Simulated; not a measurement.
# SiS2 (layers cut from the bulk crystal): band gap by G0W0 on PBE, part 2 of 3

Aim: the quasiparticle gap of SiS2 (layers cut from the bulk crystal), starting from PBE.

PBE, then G0W0 on it, plane waves, PAW. Known limits of the many-body steps: finite bands, screening cutoff and k mesh; no spin-orbit coupling in G0W0; screening cutoff under 40 eV in some runs; crude mesh.

So far: The structure; Relaxation.

## (3) The PBE band structure

Levels along a band path and on the mesh show where this functional puts the band edges.

This step: DFT, PBE, plane waves, PAW; PAW set soft_1.

The cell differs from the one that the last finished run ended in (c 33.200 → 29.500 Å).

Input file input.yaml:

```yaml
crystal:
  lattice:
    - [7.6832864117, 0.0, 0.0]
    - [0.0, 5.8594174778, 0.0]
    - [0.0, 0.0, 29.5]
  atoms:
    - { symbol: S, position: [0.6381132461, 0.0111577225, 0.4465568586] }
    - { symbol: S, position: [0.8618867539, 0.5111577225, 0.4465568586] }
    - { symbol: S, position: [0.1117276746, 0.9868682751, 0.4538040916] }
    - { symbol: S, position: [0.3882723254, 0.4868682751, 0.4538040916] }
    - { symbol: Si, position: [0.864250612, 0.8502751784, 0.4741294159] }
    - { symbol: Si, position: [0.635749388, 0.3502751784, 0.4741294159] }
    - { symbol: Si, position: [0.364250612, 0.5209850416, 0.5258705841] }
    - { symbol: Si, position: [0.135749388, 0.0209850416, 0.5258705841] }
    - { symbol: S, position: [0.8882723254, 0.8843919449, 0.5461959084] }
    - { symbol: S, position: [0.6117276746, 0.3843919449, 0.5461959084] }
    - { symbol: S, position: [0.1381132461, 0.3601024975, 0.5534431414] }
    - { symbol: S, position: [0.3618867539, 0.8601024975, 0.5534431414] }
  periodic: [true, true, false]
kpoints:
  mp_grid: { grid: [2, 4, 1] }
  band_path:
    path: [[0, 0, 0], [0.5, 0, 0], [0.5, 0.5, 0], [0, 0.5, 0], [0, 0, 0]]
    npoints: 10
hamiltonian:
  xc: pbe
  pseudopotentials: { kind: paw, paw: { folder: soft_1 } }
scf:
  occupations: { method: fermi_dirac, width: 0.02 }
  n_extra_bands: 8
output:
  eigenvalues: true
  forces: true
  stress: true
  write_density: true
  write_potential: true
  elf: true
  volumetric_format: npy
```

Started as:

```console
$ dft run input.yaml --threads 4 --pin off --max-ram 17510MiB --backend cpu --events-out ev --progress --plain --runs-dir out
```

Numbers of over 12 decimals in the logs are rounded to 6 here.

Output:

```text
[...]
Crystal: 12 atoms, lattice volume = 1328.078 Å³
Basis set: ecut = 420 eV, 25893 PW (Γ), exchange–correlation on 108×80×400 points (8 copies of the dense FFT grid, shifted against one another)
Bands: 40, of which v1, the nominal top of the filled ones, is band 32 counted from 1 (31 counted from 0)
Symmetry: 4 space group operations
[...]
k-points: 6 of 8
[...]
SCF iter   1: F=—  HF=-9769.349611 eV  |F-HF|=—  |Δ(HF+E_count)|=         —  Δρ=2.02e-2  dr2=5.98e0  ethr=3.10e-3  ⟨swp⟩=18.0  Hψ=2175  notcnv=0
[...]
SCF iter   9: F=-9767.564962 eV  HF=-9767.564962 eV  |F-HF|=1.72e-8  |Δ(HF+E_count)|=   4.75e-8  Δρ=1.16e-6  dr2=1.57e-8  ethr=1.56e-10  ⟨swp⟩=32.3  Hψ=3304  notcnv=0
SCF 1 converged in 9 iterations: F = -9767.564962 eV  dr2 = 1.57e-8
[...]
NSCF: frozen V_eff on 41 k-points
SCF converged after 9 iterations
Free energy (F): -9767.564962 eV
[...]
Internal energy: -9767.564962 eV  (E = F + TS)
E sigma→0 (E₀):  -9767.564962 eV
Fermi energy:    -4.841399 eV
[...]
--- Forces (eV/Å), atoms counted from 1 ---
  atom   1  S      0.01079430     0.01227242    -0.08601076
  atom   2  S     -0.01079430     0.01227242    -0.08601076
  atom   3  S     -0.01304148    -0.00968793    -0.06803397
  atom   4  S      0.01304148    -0.00968793    -0.06803397
  atom   5  Si     0.01023878     0.00519095    -0.04460283
  atom   6  Si    -0.01023878     0.00519095    -0.04460283
  atom   7  Si     0.01023878    -0.00519095     0.04460283
  atom   8  Si    -0.01023878    -0.00519095     0.04460283
  atom   9  S      0.01304148     0.00968793     0.06803397
  atom  10  S     -0.01304148     0.00968793     0.06803397
  atom  11  S      0.01079430    -0.01227242     0.08601076
  atom  12  S     -0.01079430    -0.01227242     0.08601076
  max |Σ_I F_I| component: 3.47e-18 eV/Å
--- 2D stress c σ (N/m, compression-positive) ---
        0.947092      -0.000000       0.000000
       -0.000000       0.944888       0.000000
        0.000000       0.000000       0.000000
  P = ½ c Tr σ = 0.9460 N/m
--- Band table (eV; the first three rows and the last of 6) ---
  k-point 0: bands = [... 28 lower, -6.8133, -6.7880, -6.7291, -6.5801, -3.0273, -2.7614, -2.4205, -2.2673, ... 4 higher]
  k-point 1: bands = [... 28 lower, -7.0256, -6.9201, -6.7921, -6.7453, -2.9765, -2.7691, -2.7075, -2.2018, ... 4 higher]
  k-point 2: bands = [... 28 lower, -6.7454, -6.7454, -6.6779, -6.6779, -3.1772, -3.1772, -2.6235, -2.6235, ... 4 higher]
  k-point 5: bands = [... 28 lower, -6.8529, -6.8529, -6.5228, -6.5228, -2.4781, -2.4781, -2.3387, -2.3387, ... 4 higher]
  ° read free of the cell's end (the report's vacuum.weakly_bound_levels)
```

The job ended after 30 s (4 threads of Arm Neoverse V1, shared host; peak memory 2.1 GiB).

This step gave:

```
filled bands                    : 32
gap                             : 3.285 eV
valence top at                  : k = (0.500, 0.350, 0.000)
conduction bottom at            : k = (0.000, 0.450, 0.000)
least direct gap                : 3.478 eV
cell height                     : 29.50 Å
thickness between outer atoms   : 3.153 Å
ionisation potential (top face) : 6.483 eV
electron affinity (top face)    : 3.197 eV
```

Over mesh and path the gap is 3.285 eV, from k = (0.500, 0.350, 0.000) to k = (0.000, 0.450, 0.000). The least direct gap found is 3.478 eV, at k = (0.000, 0.450, 0.000). On the 2×4×1 mesh alone the same run gives 3.346 eV, so that mesh misses an edge of PBE: 3.346 − 3.285 = +0.061 eV.

Electronic bands along the path, in eV, zero at the top of the highest nominally filled band:

| point | band 29 | band 30 | band 31 | band 32 | band 33 | band 34 | band 35 | band 36 |
| --- | --- | --- | --- | --- | --- | --- | --- | --- |
| Γ | -0.33 | -0.31 | -0.25 | -0.10 | 3.46 | 3.72 | 4.06 | 4.22 |
| X | -0.60 | -0.60 | -0.29 | -0.29 | 3.94 | 3.94 | 4.38 | 4.38 |
| S | -0.37 | -0.37 | -0.04 | -0.04 | 4.00 | 4.00 | 4.14 | 4.14 |
| Y | -0.26 | -0.26 | -0.20 | -0.20 | 3.31 | 3.31 | 3.86 | 3.86 |
| Γ | -0.33 | -0.31 | -0.25 | -0.10 | 3.46 | 3.72 | 4.06 | 4.22 |

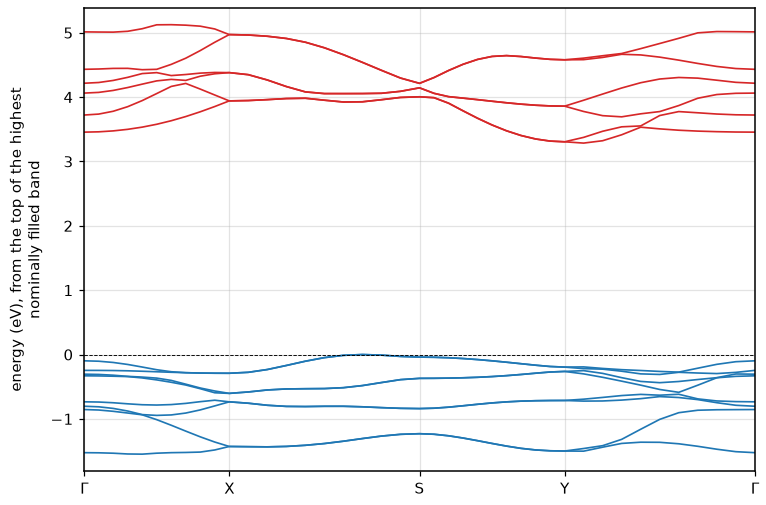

Electronic bands along the path; lines of filled and empty bands in two colours.

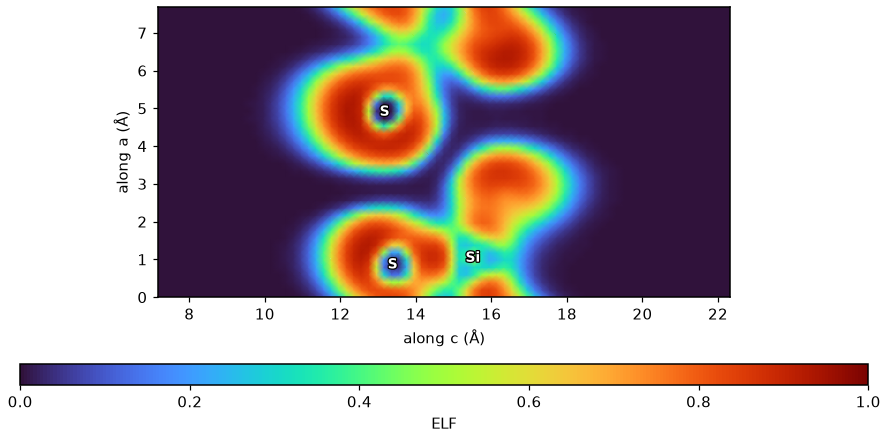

ELF in the ca plane at fractional y = 0.011, with atoms of S and Si within 0.2 Å of it. It is the smooth field of the valence electrons, not physical close to the nuclei. The far vacuum is left out of the map.

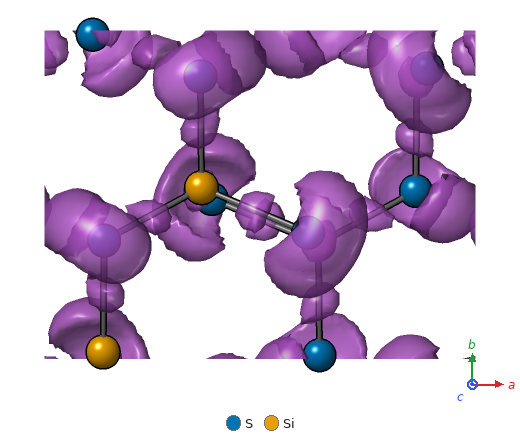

Surface of ELF = 0.85. Bonds to atoms that aren't drawn are left out.

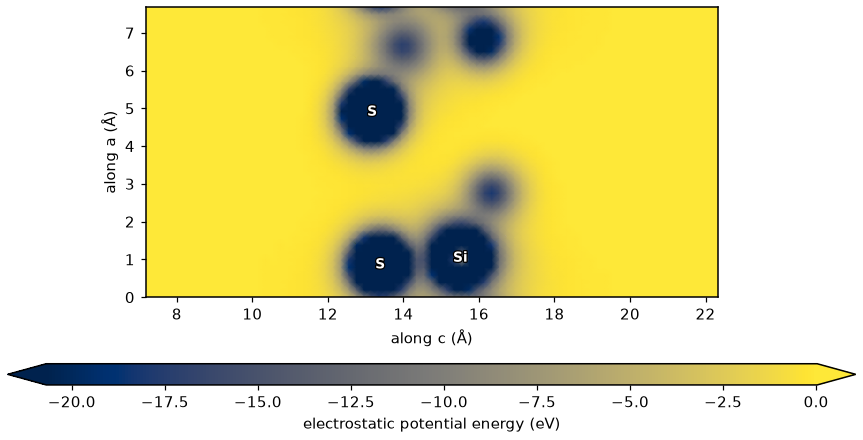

Electrostatic potential energy in the ca plane at fractional y = 0.011, with atoms of S and Si within 0.2 Å of it. With pseudopotentials it is smooth inside the atoms' cores, unlike the true potential. The far vacuum is left out of the map.

## (4) One-shot GW

G0W0 replaces the xc potential by a self-energy built once from the orbitals of the start. Levels are corrected in the window of bands that the input names, at points of the mesh.

This step: G0W0 on PBE, plane waves, PAW; PAW set soft_1.

input.yaml, as its differences from that of step 3:

```diff
@@ -20,6 +20,3 @@
 kpoints:
-  mp_grid: { grid: [2, 4, 1] }
-  band_path:
-    path: [[0, 0, 0], [0.5, 0, 0], [0.5, 0.5, 0], [0, 0.5, 0], [0, 0, 0]]
-    npoints: 10
+  mp_grid: { grid: [2, 2, 1] }
 hamiltonian:
@@ -28,11 +25,9 @@
 scf:
-  occupations: { method: fermi_dirac, width: 0.02 }
-  n_extra_bands: 8
-output:
-  eigenvalues: true
-  forces: true
-  stress: true
-  write_density: true
-  write_potential: true
-  elf: true
-  volumetric_format: npy
+  occupations: { method: fixed }
+  convergence: { dr2_threshold: 1.0e-10 }
+gw:
+  n_empty_bands: 910
+  ecut_chi: 45.0
+  qp_bands: [v4, c4]
+  qp_kpoints: band_edges
+  screening: { model: contour_deformation }
```

Output:

```text
[...]
Crystal: 12 atoms, lattice volume = 1328.078 Å³
Basis set: ecut = 420 eV, 25893 PW (Γ)
Bands: 44, of which v1, the nominal top of the filled ones, is band 32 counted from 1 (31 counted from 0)
Symmetry: 4 space group operations
[...]
k-points: 4
[...]
SCF iter   1: F=—  HF=-9769.321732 eV  |F-HF|=—  |Δ(HF+E_count)|=         —  Δρ=2.02e-2  dr2=5.99e0  ethr=3.10e-3  ⟨swp⟩=8.0  Hψ=1042  notcnv=0  defer=35
[...]
SCF iter  11: F=-9767.533089 eV  HF=-9767.533089 eV  |F-HF|=6.55e-11  |Δ(HF+E_count)|=   2.53e-9  Δρ=4.89e-8  dr2=2.96e-11  ethr=1.00e-12  ⟨swp⟩=26.8  Hψ=1644  notcnv=0
SCF 1 converged in 11 iterations: F = -9767.533089 eV  dr2 = 2.96e-11
[...]
WARN: eigensolver did not converge (k=3): 2 band(s) unlocked after 6 eigensolves, warm-restarted (20 sweeps on the last) at ethr=9.51e-12 eV (storage-precision floor; scheduled 1.00e-12 eV) (lowest unlocked band 945, counted from 0; max residual 1.08e-3 eV among the unlocked bands, 1.08e-3 eV over every band; other slots of this pass that fall short are told together in one closing line; warning suppressed until the next SCF loop or pass starts)
G₀W₀ screening: q 1/4
[... further progress lines ...]
SCF converged after 11 iterations
Free energy (F): -9767.533089 eV
[...]
Internal energy: -9767.533089 eV  (E = F + TS)
E sigma→0 (E₀):  -9767.533089 eV
Fermi energy:    -6.519902 eV
[...]
--- Band table (eV) ---
  k-point 0: bands = [... 28 lower, -6.8120, -6.7855, -6.7262, -6.5756, -3.0264, -2.7590, -2.4187, -2.2666, ... 8 higher]
  k-point 1: bands = [... 28 lower, -6.7429, -6.7429, -6.6746, -6.6746, -3.1763, -3.1763, -2.6222, -2.6222, ... 8 higher]
  k-point 2: bands = [... 28 lower, -7.0830, -7.0830, -6.7715, -6.7715, -2.5407, -2.5407, -2.1011, -2.1011, ... 8 higher]
  k-point 3: bands = [... 28 lower, -6.8501, -6.8501, -6.5199, -6.5199, -2.4768, -2.4768, -2.3383, -2.3383, ... 8 higher]
  ° read free of the cell's end (the report's vacuum.weakly_bound_levels)
--- G₀W₀: contour deformation, 5 samples at zero and on the imaginary axis and 1 off it, 4 q-points, 910 empty bands' worth ---
  eigenvalues of the whole cell's RPA ε∞ on this k-mesh (on a slab, of 1 + 4πα/V) = 1.1486, 1.7305, 1.8596; static W/v taken at q = 0 is 0.685944
  band pass: the eigensolver left bands unlocked in 1 slot; of largest residual, k=3: 1 band unlocked, the lowest band 946 (counted from 1), max residual 1.08e-3 eV over all its bands; `*` marks the rows of those k-points, and any row can be off: every row's sums read bands of every k-point
  gw.qp_kpoints: band_edges: 4 of 4 stored k-points solved, in 1 pass; an edge of the gap read off the rows below is read off those points alone
    ik  band        ε_KS         Σx   Σc(E_QP)       V_xc       Z   E_QP_lin       E_QP  E_QP is
     0    29     -6.8120   -17.9812     2.2915   -14.8283  0.7689    -7.6866    -7.6733  root
     0    30     -6.7855   -17.7173     2.3431   -14.4696  0.7672    -7.7054    -7.6902  root
     0    31     -6.7262   -18.2196     2.1303   -15.3223  0.7740    -7.5028    -7.4932  root
     0    32     -6.5756   -18.0383     2.3050   -14.8778  0.7688    -7.4441    -7.4310  root
     0    33     -3.0264    -7.3950    -3.2206   -11.8537  0.7999    -1.7645    -1.7883  root
     0    34     -2.7590    -7.3554    -3.1684   -11.7411  0.7993    -1.5188    -1.5418  root
     0    35     -2.4187    -8.7984    -3.4293   -13.6629  0.7923    -0.9475    -0.9834  root
     0    36     -2.2666    -8.5170    -3.3989   -13.2176  0.8022    -0.9372    -0.9649  root
     1    29     -6.7429   -17.8751     2.3505   -14.6415  0.7678    -7.6403    -7.6260  root
     1    30     -6.7429   -17.8751     2.3505   -14.6415  0.7678    -7.6403    -7.6260  root
     1    31     -6.6746   -17.9891     2.3069   -14.8206  0.7680    -7.5496    -7.5362  root
     1    32     -6.6746   -17.9891     2.3069   -14.8206  0.7680    -7.5496    -7.5362  root
     1    33     -3.1763    -7.4778    -3.2941   -12.0020  0.8000    -1.9235    -1.9463  root
     1    34     -3.1763    -7.4778    -3.2941   -12.0020  0.8000    -1.9235    -1.9463  root
     1    35     -2.6222    -8.4416    -3.2527   -13.0782  0.7952    -1.2061    -1.2383  root
     1    36     -2.6222    -8.4416    -3.2527   -13.0782  0.7952    -1.2061    -1.2383  root
     2    29     -7.0830   -17.6953     2.3015   -14.5141  0.7673    -7.9770    -7.9625  root
     2    30     -7.0830   -17.6953     2.3015   -14.5141  0.7673    -7.9770    -7.9625  root
     2    31     -6.7715   -17.6412     2.3288   -14.4151  0.7668    -7.6837    -7.6686  root
     2    32     -6.7715   -17.6412     2.3288   -14.4151  0.7668    -7.6837    -7.6686  root
     2    33     -2.5407    -7.8026    -3.3411   -12.4635  0.7950    -1.1916    -1.2210  root
     2    34     -2.5407    -7.8026    -3.3411   -12.4635  0.7950    -1.1916    -1.2210  root
     2    35     -2.1011    -8.9375    -3.4594   -13.8610  0.7886    -0.5975    -0.6370  root
     2    36     -2.1011    -8.9375    -3.4594   -13.8610  0.7886    -0.5975    -0.6370  root
     3    29     -6.8501   -17.8566     2.3097   -14.6752  0.7686    -7.7355    -7.7217  root *
     3    30     -6.8501   -17.8566     2.3097   -14.6752  0.7686    -7.7355    -7.7217  root *
     3    31     -6.5199   -17.9915     2.3083   -14.8204  0.7689    -7.3959    -7.3827  root *
     3    32     -6.5199   -17.9915     2.3083   -14.8204  0.7689    -7.3959    -7.3827  root *
     3    33     -2.4768    -8.6248    -3.3252   -13.3881  0.7926    -1.0021    -1.0385  root *
     3    34     -2.4768    -8.6248    -3.3252   -13.3881  0.7926    -1.0021    -1.0385  root *
     3    35     -2.3383    -8.1382    -3.5023   -13.0160  0.7928    -0.9300    -0.9629  root *
     3    36     -2.3383    -8.1382    -3.5023   -13.0160  0.7928    -0.9300    -0.9629  root *
```

Wall time 9.9 min (4 threads); peak memory 12 GiB; 39 min of CPU time.

This step gave:

| Item | Value |
| --- | --- |
| bands summed | 942 |
| plane waves in the screening matrix | 923 |
| q-points in the mesh | 4 |
| G0W0 gap over the corrected points | 5.436 eV |
| k of the valence top | -0.5, -0.5, 0 |
| k of the conduction bottom | 0, -0.5, 0 |
| starting gap on the mesh | 3.344 eV |
| Z at the valence top | 0.7689 |
| Z at the conduction bottom | 0.8000 |
| least direct G0W0 gap over the corrected points | 5.590 eV |

Over all 4 irreducible mesh points the G0W0 gap is 5.436 eV, from k = (-0.500, -0.500, 0.000) to k = (0.000, -0.500, 0.000). The PBE gap of this run on the mesh is 3.344 eV. The two states that bound the G0W0 gap lie that far apart at the start, so the correction of the gap is 5.436 − 3.344 = +2.092 eV. The start of this run differs from the step before in mesh (2×4×1 and 2×2×1). The program's warnings for this run: eigensolver not converged.

[end of part 2 of 3]

[Paths, hosts, dates, memory and timing lines, banners, echoed tables and standing remarks are left out of the program output.]

[Logs are printed without paths, hosts, clocks, repeated set-up lines and the standing remarks that a program may print on its own settings, such as how far it seeks lower states.]

[Runs of the session that timed out or met a known fault of the program may be left out.]

[Cells called generated may have been cut or substituted from an entry of the Crystallography Open Database or the Materials Project.]

[Hosts, paths, dates, database ids (printed as entryN), source tags and the programs' standing remarks are cut or masked in the printed files.]
